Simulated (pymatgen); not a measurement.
# Two forms of K₂LiAlH₆ told apart by their powder lines

K₂LiAlH₆ is shown here in two structures: trigonal R3̄m with a = 5.548 Å and c = 27.044 Å, and cubic Fm3̄m with a = 7.761 Å; both cells were computed by DFT. Both patterns are computed, not measured: kinematic X-ray intensities for Mo Kα₁ radiation (0.7093 Å) from 0° to 25°, with the atoms at rest and neutral spherical atoms. Lines under 2 % of the strongest are left out.

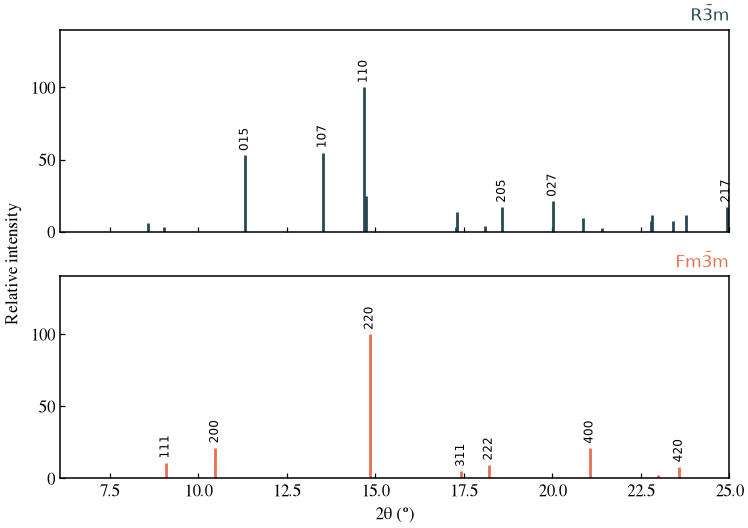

A line at 13.53° (55 %) points to R3̄m: Fm3̄m has none within 0.6° of it. The R3̄m form takes 12.0 Å³ an atom, the Fm3̄m form 11.7 Å³. The simulation doesn't tell which of the two is stable.

Wall times of the underlying runs (pymatgen, X-ray powder pattern, K2LiAlH6): 2 runs, 1.3 to 1.6 s each, on 1 thread of Arm Neoverse V2, shared host.
